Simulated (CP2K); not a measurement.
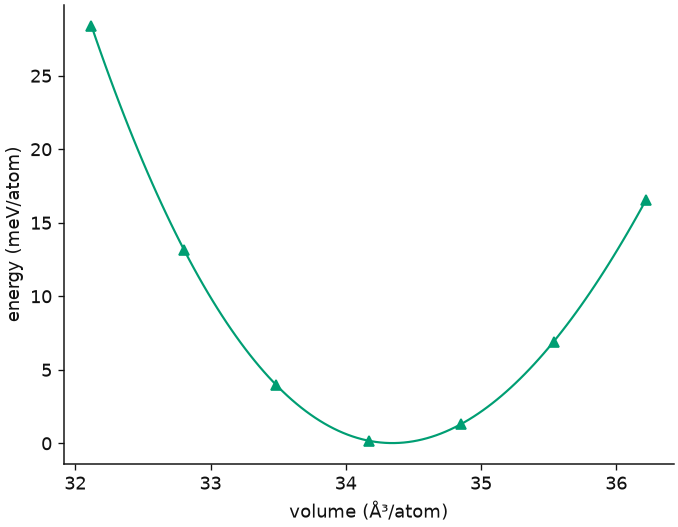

The plot gives the computed energy against volume for LaSb, space group Fm-3m (No. 225).

The given structure:
```yaml
crystal:
  lattice:
    - [4.58912, 0.00000, 0.00000]
    - [2.29456, 3.97430, 0.00000]
    - [2.29456, 1.32477, 3.74700]
  atoms:
    - { symbol: La, position: [0.00000, 0.00000, 0.00000] }
    - { symbol: Sb, position: [0.50000, 0.50000, 0.50000] }
```

Method: DFT in Gaussian orbitals with a plane-wave density, no spin polarisation; energies at scaled volumes of the given cell, shape and fractions fixed, counted from the fit's minimum, third-order Birch-Murnaghan fit (CP2K 2026.2). Level: PBEsol.

```tsv
setting	value
k mesh	7×7×7
occupations	Fermi–Dirac
smearing width	0.05 eV
potentials	GTH PBE with UZH TZVP basis
density cutoff	6123 eV
program settings	ngrids 5, basis sets La TZVP-MOLOPT-SR-GTH-q11, basis sets Sb TZVP-MOLOPT-PBE-GTH-q5, cutoff ry 450 Ry, rel cutoff ry 60 Ry
```

From this curve and the settings, what does the calculation give for the pressure at the same points?

The pressure falls from 4.32 GPa at volume 32.12 Å³/atom to −2.71 GPa at 36.22 Å³/atom, and changes sign near 34.35 Å³/atom.

```csv
volume (Å³/atom),pressure (GPa)
32.12,4.32
32.80,2.84
33.49,1.50
34.17,0.29
34.85,-0.81
35.54,-1.80
36.22,-2.71
```

Cost: the PBEsol equation of state behind this (2 atoms in its input) needed 12 min (wall time) on one thread of AMD EPYC 7R43 (Zen 3). The host was shared, so the time is rough.
